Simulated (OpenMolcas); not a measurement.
Run report: Ti³⁺, multiconfigurational calculation

- system: Ti³⁺, among 8 point charges of −1.5 e at 1.81 Å, cube (Oh), whose field is part of the energies.
- method: state-averaged SS-CASPT2, IPEA shift 0.25, imaginary shift 0.1 hartree, closed shells 3s 3p correlated, active space 1 electron in the shell 3d, basis ANO-RCC-VDZP, DKH2 scalar Hamiltonian, spin-orbit coupling by RASSI with atomic mean-field integrals (OpenMolcas)

## The input
```
&GATEWAY
Coord
1

Ti 0.0 0.0 0.0
Basis=ANO-RCC-VDZP
Group=XYZ
NoMove
AngMom=0.0 0.0 0.0
AMFI
XField
4 Angstrom 0
1.045004 1.045004 1.045004 -1.500000
1.045004 1.045004 -1.045004 -1.500000
1.045004 -1.045004 1.045004 -1.500000
1.045004 -1.045004 -1.045004 -1.500000
&SEWARD
&RASSCF
FileOrb=start.orb
Symmetry=1
Spin=2
nActEl=1 0 0
Inactive=3 6
Ras2=5 0
CIRoot=5 5 1
SDav=5
CIMx=300
Iter=120 100
PrWF=0.3
OrbListing=Nothing
MaxOrb=0
>>> COPY $Project.JobIph JOB001
&RASSI
NrOfJobIphs=1 5
1 2 3 4 5
IphNames
JOB001
EJob
SpinOrbit
DIPRint=1.0
SOCoupling=1000.0
Subsets=2
Property=9
'ANGMOM' 1 'ANGMOM' 2 'ANGMOM' 3 'MLTPL  1' 1 'MLTPL  1' 2 'MLTPL  1' 3
'AMFI' 1 'AMFI' 2 'AMFI' 3
SOProperty=3
'ANGMOM' 1 'ANGMOM' 2 'ANGMOM' 3
>>> COPY JOB001 $Project.JobIph
&CASPT2
Multistate=5 1 2 3 4 5
NoMult
Frozen=2 3
IPEA=0.25
Imaginary=0.1
MaxIter=60
WThr=0.0 0.3 0.05
PrWF=0.5
NoMix
```

The file start.orb holds starting orbitals from an earlier step. A driver script formed the levels outside the program, from RASSI's spin-orbit matrix and the CASPT2 energies (for multi-state variants, the effective Hamiltonian), averaged over the components of each term or state. The log and the time are those of the CASPT2 step.

Hardware: 1 thread of Arm Neoverse V1, 24 GiB of memory available, shared host.

Run as:
```bash
OMP_NUM_THREADS=1 MOLCAS_MEM=1689 MOLCAS_PROJECT=a pymolcas a.inp > a.log  # once for each step of the input, in one work folder
```

## The program's output (extracts)
```
--- CASPT2 ---
Orbital specifications:
      -----------------------

      Symmetry species                           1   2
                                                ag  au
      Frozen orbitals                            2   3
      Inactive orbitals                          1   3
      Active orbitals                            5   0
      Secondary orbitals                         7  13
      Deleted orbitals                           0   0
      Number of basis functions                 15  19
Type of calculation                        SS-CASPT2
      Fock operator                              state-specific
      IPEA shift                                 0.25
      Real shift                                 0.00
      Imaginary shift                            0.10
      The input orbitals will be transformed to quasi-canonical
Reference energy:        -861.6359309635
      E2 (Non-variational):      -0.2115223831
      Shift correction:          -0.0000889622
      E2 (Variational):          -0.2116113454
      Total energy:            -861.8475423088
      Residual norm:              0.0000000437
      Reference weight:           0.95994
      Contributions to the CASPT2 correlation energy
      Active & Virtual Only:          0.0000000004
      One Inactive Excited:          -0.0405665497
      Two Inactive Excited:          -0.1709558338
Reference energy:        -861.6359309635
      E2 (Non-variational):      -0.2114616476
      Shift correction:          -0.0000888124
      E2 (Variational):          -0.2115504600
      Total energy:            -861.8474814235
      Residual norm:              0.0000000385
      Reference weight:           0.95997
      Contributions to the CASPT2 correlation energy
      Active & Virtual Only:          0.0000000004
      One Inactive Excited:          -0.0405036090
      Two Inactive Excited:          -0.1709580390
::    CASPT2 Root  1     Total energy:   -861.84754231
::    CASPT2 Root  2     Total energy:   -861.84748142
::    CASPT2 Root  3     Total energy:   -861.80394824
::    CASPT2 Root  4     Total energy:   -861.80394824
::    CASPT2 Root  5     Total energy:   -861.80395060
```

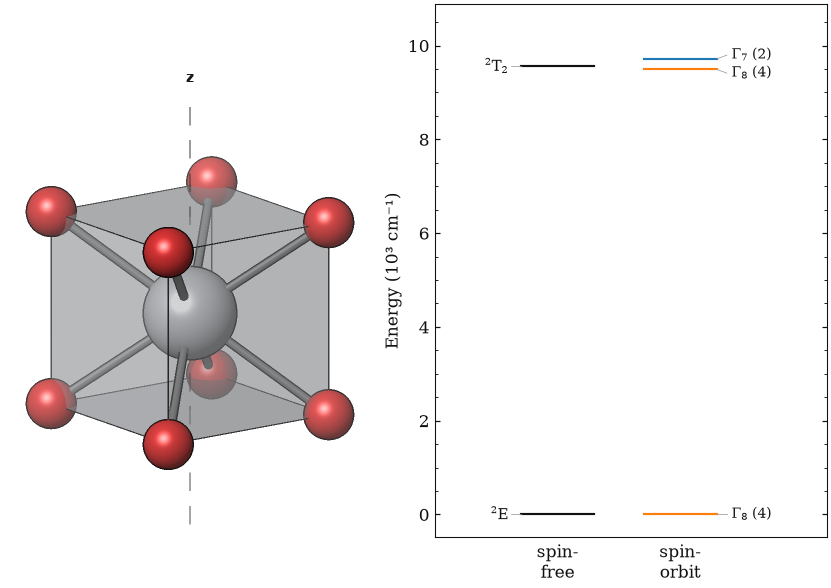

Figure 1. Ti³⁺ (3d) among 8 point charges of −1.5 e at 1.81 Å, arranged as: cube (Oh), with its levels. Labels give the representation in O, Td, D4 or D3 as the site allows (double group for half-integer spin) where it could be assigned and, in brackets, the degeneracy; spin-free states, where drawn, share the zero of the spin-orbit levels. The ground level is Γ₈, 4-fold degenerate, 100 % from states of spin multiplicity 2. The next level lies at 9,490 cm⁻¹ (Γ₈). The lowest spin-free state is ²E, from the free-ion D term; of the same spin there follows at 9,560 cm⁻¹ (²T₂) above it. A ligand-field fit to the spin-free states gives |10Dq| = 9,560 cm⁻¹.

## Results in brief

```
                                 quantity               value
                                  outcome           converged
      energy of the lowest spin-free term  −861.84751 hartree
    energy of the lowest spin-orbit level  −861.84753 hartree
                CASPT2 correlation energy     −0.2116 hartree
largest spread among components of a term           13.4 cm⁻¹
                  lowest reference weight               0.960
                                wall time              0.52 s
```

## Notes

Caveats: orbital doublet at a regular site, Jahn-Teller distortion not allowed for; point charges lack covalency, field too small at true ligand charges.
